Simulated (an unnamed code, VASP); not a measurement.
## SnO2 (Cassiterite) in two plane-wave programs

Wanted: the spread between two codes on one cell, functional and k mesh. The cell comes out of the VASP series on this material, whose earlier steps may have relaxed, scaled or displaced it; both programs get it as it stands.

Calculated with the unnamed code; plane waves, with VASP 6.6.1 beside it; relaxation of cell and atoms at r2SCAN with rVV10.

### Step 1. The starting structure

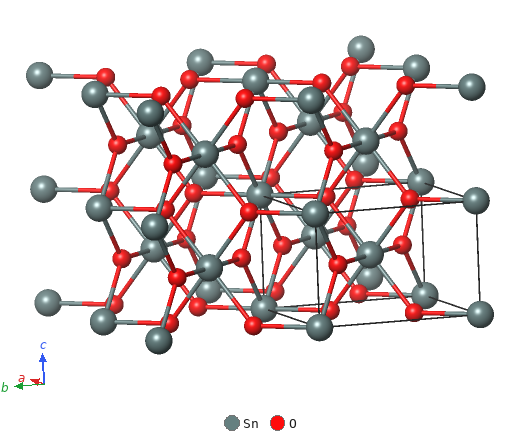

The starting structure, seen from a free direction (tin teal, oxygen red). 2×2×2 cells are drawn. Some periodic images of atoms are drawn too.

Coordinates:

```cif
data_structure
_symmetry_space_group_name_H-M 'P4_2/mnm'
_symmetry_Int_Tables_number 136
_cell_length_a 4.7526
_cell_length_b 4.7526
_cell_length_c 3.2058
_cell_angle_alpha 90.000
_cell_angle_beta 90.000
_cell_angle_gamma 90.000
_cell_volume 72.41
loop_
_atom_site_label
_atom_site_type_symbol
_atom_site_symmetry_multiplicity
_atom_site_Wyckoff_symbol
_atom_site_fract_x
_atom_site_fract_y
_atom_site_fract_z
_atom_site_occupancy
Sn1 Sn 2 a 0.50000 0.50000 0.50000 1
O1 O 4 f 0.80571 0.19429 0.50000 1
```

### Step 2. VASP: relaxation of cell and atoms, r2SCAN with rVV10

The relaxed volume is the usual yardstick between codes: its relative difference is about their pressure difference at one cell divided by the bulk modulus.

Lines of VASP's logs that name or quote its potential files are left out.

Contents of INCAR:

```
SYSTEM = SnO2
PREC = Accurate
ENCUT = 520
EDIFF = 1E-06
NELM = 100
ISMEAR = 0
SIGMA = 0.03
LREAL = .FALSE.
ALGO = Normal
METAGGA = R2SCAN
LUSE_VDW = .TRUE.
IVDW_NL = 2
BPARAM = 11.95
CPARAM = 0.0093
LASPH = .TRUE.
NBANDS = 32
LORBIT = 11
LWAVE = .FALSE.
LCHARG = .FALSE.
KPAR = 8
IBRION = 2
NSW = 50
ISIF = 3
EDIFFG = -0.006
```

Contents of POSCAR:

```
SnO2
1.0
    4.7525727091      0.0000000000      0.0000000000
    0.0000000000      4.7525727091      0.0000000000
    0.0000000000      0.0000000000      3.2057639409
Sn O
2 4
Direct
    0.5000000000      0.5000000000      0.5000000000
    0.0000000000      0.0000000000      0.0000000000
    0.8057091304      0.1942908696      0.5000000000
    0.6942908696      0.6942908696      0.0000000000
    0.1942908696      0.8057091304      0.5000000000
    0.3057091304      0.3057091304      0.0000000000
```

Contents of KPOINTS:

```
Automatic mesh
0
Gamma
6 6 6
0 0 0
```

Potentials, in the order of the species: Sn_d and O (PBE family, release 64).

The run is started by

```sh
$ mpirun -np 8 vasp_std
```

Numbers of over 12 decimals in the logs are rounded to 6 here.

What it wrote:

```text
[banner, memory and clock lines left out]
running    8 mpi-ranks, on    1 nodes
 distrk:  each k-point on    1 cores,    8 groups
 distr:  one band on    1 cores,    1 groups

 POSCAR found type information on POSCAR SnO
 POSCAR found :  2 types and       6 ions
|                                                                             |
|           W    W    AA    RRRRR   N    N  II  N    N   GGGG   !!!           |
|           W    W   A  A   R    R  NN   N  II  NN   N  G    G  !!!           |
|           W    W  A    A  R    R  N N  N  II  N N  N  G       !!!           |
|           W WW W  AAAAAA  RRRRR   N  N N  II  N  N N  G  GGG   !            |
|           WW  WW  A    A  R   R   N   NN  II  N   NN  G    G                |
|           W    W  A    A  R    R  N    N  II  N    N   GGGG   !!!           |
|                                                                             |
|     For optimal performance we recommend to set                             |
|       NCORE = 2 up to number-of-cores-per-socket                            |
|     NCORE specifies how many cores store one orbital (NPAR=cpu/NCORE).      |
|     This setting can greatly improve the performance of VASP for DFT.       |
|     The default, NCORE=1 might be grossly inefficient on modern             |
|     multi-core architectures or massively parallel machines. Do your        |
|     Unfortunately you need to use the default for GW and RPA                |
|     calculations (for HF NCORE is supported but not extensively tested      |
|     yet).                                                                   |
|                                                                             |

|                                                                             |
|               ----> ADVICE to this user running VASP <----                  |
|                                                                             |
|     You have switched on vdW-DFT.                                           |
|     This routine was written and supplied by Jiri Klimes. We recommend      |
|     that you carefully read and cite the following publications:            |
|       J. Klimes, D.R. Bowler, A. Michelides                                 |
|          J. Phys.: Cond Matt. 22 022201 (2010)                              |
|       J. Klimes, D.R. Bowler, A. Michelides                                 |
|          Phys. Rev. B. 83, 195131 (2011)                                    |
|     and references therein.                                                 |
|                                                                             |

|                                                                             |
|               ----> ADVICE to this user running VASP <----                  |
|                                                                             |
|     You enforced a specific xc type in the INCAR file but a different       |
|     [... a line on the potential file left out ...]
|     I HOPE YOU KNOW WHAT YOU ARE DOING!                                     |
|                                                                             |

 LDA part: xc-table for (None), standard interpolation
 POSCAR, INCAR and KPOINTS ok, starting setup
 FFT: planning ... GRIDC
 FFT: planning ... GRID_SOFT
 FFT: planning ... GRID
 WAVECAR not read
 entering main loop
       N       E                     dE             d eps       ncg     rms          rms(c)
Total rVV10 correction in eV:      1.2034821    53.2863396
Total rVV10 correction in eV:      1.2034821    53.2863396
Total rVV10 correction in eV:      1.2034821    53.2863396
Total rVV10 correction in eV:      1.2034821    53.2863396
Total rVV10 correction in eV:      1.2034821    53.2863396
Total rVV10 correction in eV:      1.2034821    53.2863396
Total rVV10 correction in eV:      1.2034821    53.2863396
Total rVV10 correction in eV:      1.2034821    53.2863396
DAV:   1     0.591808206675E+03    0.59181E+03   -0.26762E+04  2816   0.257E+03
DAV:   2    -0.347124320955E+01   -0.59528E+03   -0.57127E+03  2880   0.690E+02
DAV:   3    -0.972417990530E+02   -0.93771E+02   -0.92775E+02  2960   0.225E+02
DAV:   4    -0.101837218797E+03   -0.45954E+01   -0.45779E+01  3112   0.552E+01
DAV:   5    -0.101981228954E+03   -0.14401E+00   -0.14398E+00  3216   0.990E+00    0.157E+01
Total rVV10 correction in eV:      1.2837525    53.2863394
Total rVV10 correction in eV:      1.2837525    53.2863394
Total rVV10 correction in eV:      1.2837525    53.2863394
Total rVV10 correction in eV:      1.2837525    53.2863394
Total rVV10 correction in eV:      1.2837525    53.2863394
Total rVV10 correction in eV:      1.2837525    53.2863394
Total rVV10 correction in eV:      1.2837525    53.2863394
Total rVV10 correction in eV:      1.2837525    53.2863394
DAV:   6    -0.828553240263E+02    0.19126E+02   -0.13761E+01  3984   0.729E+01    0.686E+00
Total rVV10 correction in eV:      1.3154937    53.2863397
Total rVV10 correction in eV:      1.3154937    53.2863397
Total rVV10 correction in eV:      1.3154937    53.2863397
Total rVV10 correction in eV:      1.3154937    53.2863397
Total rVV10 correction in eV:      1.3154937    53.2863397
Total rVV10 correction in eV:      1.3154937    53.2863397
Total rVV10 correction in eV:      1.3154937    53.2863397
Total rVV10 correction in eV:      1.3154937    53.2863397
DAV:   7    -0.832153935172E+02   -0.36007E+00   -0.31549E+00  3712   0.123E+01    0.391E+00
Total rVV10 correction in eV:      1.3319937    53.2863398
Total rVV10 correction in eV:      1.3319937    53.2863398
Total rVV10 correction in eV:      1.3319937    53.2863398
Total rVV10 correction in eV:      1.3319937    53.2863398
Total rVV10 correction in eV:      1.3319937    53.2863398
Total rVV10 correction in eV:      1.3319937    53.2863398
Total rVV10 correction in eV:      1.3319937    53.2863398
Total rVV10 correction in eV:      1.3319937    53.2863398
DAV:   8    -0.833311825030E+02   -0.11579E+00   -0.60702E-01  3544   0.116E+01    0.139E+00
Total rVV10 correction in eV:      1.3462517    53.2863397
Total rVV10 correction in eV:      1.3462517    53.2863397
Total rVV10 correction in eV:      1.3462517    53.2863397
Total rVV10 correction in eV:      1.3462517    53.2863397
Total rVV10 correction in eV:      1.3462517    53.2863397
Total rVV10 correction in eV:      1.3462517    53.2863397
Total rVV10 correction in eV:      1.3462517    53.2863397
Total rVV10 correction in eV:      1.3462517    53.2863397
DAV:   9    -0.832798590179E+02    0.51323E-01   -0.25953E-01  3896   0.771E+00    0.219E-01
Total rVV10 correction in eV:      1.3459848    53.2863397
Total rVV10 correction in eV:      1.3459848    53.2863397
Total rVV10 correction in eV:      1.3459848    53.2863397
Total rVV10 correction in eV:      1.3459848    53.2863397
Total rVV10 correction in eV:      1.3459848    53.2863397
Total rVV10 correction in eV:      1.3459848    53.2863397
Total rVV10 correction in eV:      1.3459848    53.2863397
Total rVV10 correction in eV:      1.3459848    53.2863397
DAV:  10    -0.832813932130E+02   -0.15342E-02   -0.20246E-02  2912   0.988E-01    0.193E-01
Total rVV10 correction in eV:      1.3449376    53.2863397
Total rVV10 correction in eV:      1.3449376    53.2863397
Total rVV10 correction in eV:      1.3449376    53.2863397
Total rVV10 correction in eV:      1.3449376    53.2863397
Total rVV10 correction in eV:      1.3449376    53.2863397
Total rVV10 correction in eV:      1.3449376    53.2863397
Total rVV10 correction in eV:      1.3449376    53.2863397
Total rVV10 correction in eV:      1.3449376    53.2863397
DAV:  11    -0.832812600156E+02    0.13320E-03   -0.59708E-03  3128   0.600E-01    0.986E-02
Total rVV10 correction in eV:      1.3451457    53.2863397
Total rVV10 correction in eV:      1.3451457    53.2863397
Total rVV10 correction in eV:      1.3451457    53.2863397
Total rVV10 correction in eV:      1.3451457    53.2863397
Total rVV10 correction in eV:      1.3451457    53.2863397
Total rVV10 correction in eV:      1.3451457    53.2863397
Total rVV10 correction in eV:      1.3451457    53.2863397
Total rVV10 correction in eV:      1.3451457    53.2863397
DAV:  12    -0.832811528092E+02    0.10721E-03   -0.39045E-04  3344   0.171E-01    0.510E-02
Total rVV10 correction in eV:      1.3453336    53.2863397
Total rVV10 correction in eV:      1.3453336    53.2863397
Total rVV10 correction in eV:      1.3453336    53.2863397
Total rVV10 correction in eV:      1.3453336    53.2863397
Total rVV10 correction in eV:      1.3453336    53.2863397
Total rVV10 correction in eV:      1.3453336    53.2863397
Total rVV10 correction in eV:      1.3453336    53.2863397
Total rVV10 correction in eV:      1.3453336    53.2863397
DAV:  13    -0.832811201089E+02    0.32700E-04   -0.88639E-05  3496   0.905E-02    0.261E-02
Total rVV10 correction in eV:      1.3454180    53.2863397
Total rVV10 correction in eV:      1.3454180    53.2863397
Total rVV10 correction in eV:      1.3454180    53.2863397
Total rVV10 correction in eV:      1.3454180    53.2863397
Total rVV10 correction in eV:      1.3454180    53.2863397
Total rVV10 correction in eV:      1.3454180    53.2863397
Total rVV10 correction in eV:      1.3454180    53.2863397
Total rVV10 correction in eV:      1.3454180    53.2863397
DAV:  14    -0.832811106845E+02    0.94244E-05   -0.51652E-05  3352   0.565E-02    0.197E-03
Total rVV10 correction in eV:      1.3454119    53.2863397
Total rVV10 correction in eV:      1.3454119    53.2863397
Total rVV10 correction in eV:      1.3454119    53.2863397
Total rVV10 correction in eV:      1.3454119    53.2863397
Total rVV10 correction in eV:      1.3454119    53.2863397
Total rVV10 correction in eV:      1.3454119    53.2863397
Total rVV10 correction in eV:      1.3454119    53.2863397
Total rVV10 correction in eV:      1.3454119    53.2863397
DAV:  15    -0.832811115934E+02   -0.90898E-06   -0.36974E-06  2728   0.138E-02
Total rVV10 correction in eV:      1.3453879    53.2863397
Total rVV10 correction in eV:      1.3453879    53.2863397
Total rVV10 correction in eV:      1.3453879    53.2863397
Total rVV10 correction in eV:      1.3453879    53.2863397
Total rVV10 correction in eV:      1.3453879    53.2863397
Total rVV10 correction in eV:      1.3453879    53.2863397
Total rVV10 correction in eV:      1.3453879    53.2863397
Total rVV10 correction in eV:      1.3453879    53.2863397
Total rVV10 correction in eV:      1.3454070    53.2863397
Total rVV10 correction in eV:      1.3454070    53.2863397
Total rVV10 correction in eV:      1.3454070    53.2863397
Total rVV10 correction in eV:      1.3454070    53.2863397
Total rVV10 correction in eV:      1.3454070    53.2863397
Total rVV10 correction in eV:      1.3454070    53.2863397
Total rVV10 correction in eV:      1.3454070    53.2863397
Total rVV10 correction in eV:      1.3454070    53.2863397
   1 F= -.83281112E+02 E0= -.83281112E+02  d E =-.832811E+02
 curvature:   0.00 expect dE= 0.000E+00 dE for cont linesearch  0.000E+00
 trial: gam= 0.00000 g(F)=  0.815E-06 g(S)=  0.924E-05 ort = 0.000E+00 (trialstep = 0.100E+01)
 search vector abs. value=  0.101E-04
 reached required accuracy - stopping structural energy minimisation
```

OUTCAR, selected parts (step 2):

```text
ion  position               nearest neighbor table
   1  0.500  0.500  0.500-   3 2.05   5 2.05   4 2.07   6 2.07   4 2.07   6 2.07   2 3.72   2 3.72
                             2 3.72   2 3.72   2 3.72   2 3.72   2 3.72   2 3.72
   2  0.000  0.000  0.000-   4 2.05   6 2.05   5 2.07   3 2.07   3 2.07   5 2.07   1 3.72   1 3.72
                             1 3.72   1 3.72   1 3.72   1 3.72   1 3.72   1 3.72
   3  0.806  0.194  0.500-   1 2.05   2 2.07   2 2.07
   4  0.694  0.694  0.000-   2 2.05   1 2.07   1 2.07
   5  0.194  0.806  0.500-   1 2.05   2 2.07   2 2.07
   6  0.306  0.306  0.000-   2 2.05   1 2.07   1 2.07

  LATTYP: Found a simple tetragonal cell.
 ALAT       =     4.7525727091
 C/A-ratio  =     0.6745323296

 Subroutine GETGRP returns: Found 16 space group operations
 (whereof  8 operations were pure point group operations)

The static configuration has the point symmetry D_2h.
 The point group associated with its full space group is D_4h.

 Found     40 irreducible k-points:

   k-points           NKPTS =     40   k-points in BZ     NKDIM =     40   number of bands    NBANDS=     32

   dimension x,y,z NGX =    36 NGY =   36 NGZ =   24
   dimension x,y,z NGXF=    72 NGYF=   72 NGZF=   48

   ENCUT  =  520.0 eV  38.22 Ry    6.18 a.u.   8.84  8.84  5.96*2*pi/ulx,y,z

   NELECT =      52.0000    total number of electrons

 k-points in reciprocal lattice and weights: Automatic mesh
   0.00000000  0.00000000  0.00000000       0.005
   0.16666667  0.00000000  0.00000000       0.019
   0.33333333  0.00000000  0.00000000       0.019
   0.50000000  0.00000000  0.00000000       0.009
   0.16666667  0.16666667  0.00000000       0.019
   0.33333333  0.16666667  0.00000000       0.037
   0.50000000  0.16666667  0.00000000       0.019
   0.33333333  0.33333333  0.00000000       0.019
   0.50000000  0.33333333  0.00000000       0.019
[...]
0.50000000  0.33333333  0.50000000       0.019
   0.50000000  0.50000000  0.50000000       0.005

 average (electrostatic) potential at core
       1-105.0908       2-105.0908       3 -71.6999       4 -71.6999       5 -71.6999
       6 -71.6999

 E-fermi :   5.7111

 k-point     1 :       0.0000    0.0000    0.0000
  band No.  band energies     occupation
    ...
     22       4.3373      2.00000
     23       4.3373      2.00000
     24       4.7873      2.00000
     25       4.7873      2.00000
     26       5.5636      2.00000
     27       7.3376      0.00000
     28      12.3434      0.00000
     29      12.5479      0.00000
     30      12.5479      0.00000
     31      16.5739      0.00000
    ...

 k-point     2 :       0.1667    0.0000    0.0000
  band No.  band energies     occupation
    ...
     22       4.2801      2.00000
     23       4.3452      2.00000
     24       4.3646      2.00000
     25       4.8069      2.00000
     26       5.4270      2.00000
     27       8.0031      0.00000
     28      12.1026      0.00000
     29      12.6640      0.00000
     30      12.8046      0.00000
     31      16.8836      0.00000
    ...

 k-point     3 :       0.3333    0.0000    0.0000
  band No.  band energies     occupation
    ...
     22       3.9283      2.00000
     23       4.3653      2.00000
     24       4.3909      2.00000
     25       4.8581      2.00000
     26       5.1319      2.00000
     27       9.2802      0.00000
     28      11.5446      0.00000
     29      13.0063      0.00000
     30      13.1810      0.00000
     31      17.3527      0.00000
    ...

  Total       -0.0238953     -0.0238953     -0.0027573      0.0000000      0.0000000      0.0000000
  in kB       -0.5287302     -0.5287302     -0.0610105      0.0000000      0.0000000      0.0000000
  external PRESSURE =      -0.3728237 kB  Pullay stress =       0.0000000 kB

  energy-cutoff  :      520.00
  volume of cell :       72.41
      direct lattice vectors                 reciprocal lattice vectors
     4.752572709  0.000000000  0.000000000     0.210412352  0.000000000  0.000000000
     0.000000000  4.752572709  0.000000000     0.000000000  0.210412352  0.000000000
     0.000000000  0.000000000  3.205763941     0.000000000  0.000000000  0.311938127

 POSITION                                       TOTAL-FORCE (eV/Angst)
 -----------------------------------------------------------------------------------
      2.37629      2.37629      1.60288         0.000000      0.000000      0.000000
      0.00000      0.00000      0.00000         0.000000      0.000000      0.000000
      3.82919      0.92338      1.60288         0.001453     -0.001453      0.000000
      3.29967      3.29967      0.00000        -0.001453     -0.001453      0.000000
      0.92338      3.82919      1.60288        -0.001453      0.001453     -0.000000
      1.45290      1.45290      0.00000         0.001453      0.001453     -0.000000
 -----------------------------------------------------------------------------------
    total drift:                                0.000000      0.000000      0.000000

  FREE ENERGIE OF THE ION-ELECTRON SYSTEM (eV)
  ---------------------------------------------------
  free  energy   TOTEN  =       -83.2811115934 eV

  energy  without entropy=      -83.2811115934  energy(sigma->0) =      -83.28111159

 reached required accuracy - stopping structural energy minimisation

 total charge
# of ion       s       p       d       tot
------------------------------------------
    1        0.832   1.107  10.381  12.320
    2        0.832   1.107  10.381  12.320
    3        1.562   3.535   0.000   5.097
    4        1.562   3.535   0.000   5.097
    5        1.562   3.535   0.000   5.097
    6        1.562   3.535   0.000   5.097
--------------------------------------------------
tot          7.913  16.354  20.762  45.029

[... 3 further parts left out ...]
```

(Continued in part 2 of 2.)

[Lines on the potential files, build, host, timing and source positions are cut from VASP's logs without a mark.]

[Logs are printed without paths, hosts, clocks, repeated set-up lines and the standing remarks that a program may print on its own settings, such as how far it seeks lower states.]

[Hosts, paths, dates, database ids (printed as entryN), source tags and the programs' standing remarks are cut or masked in the printed files.]
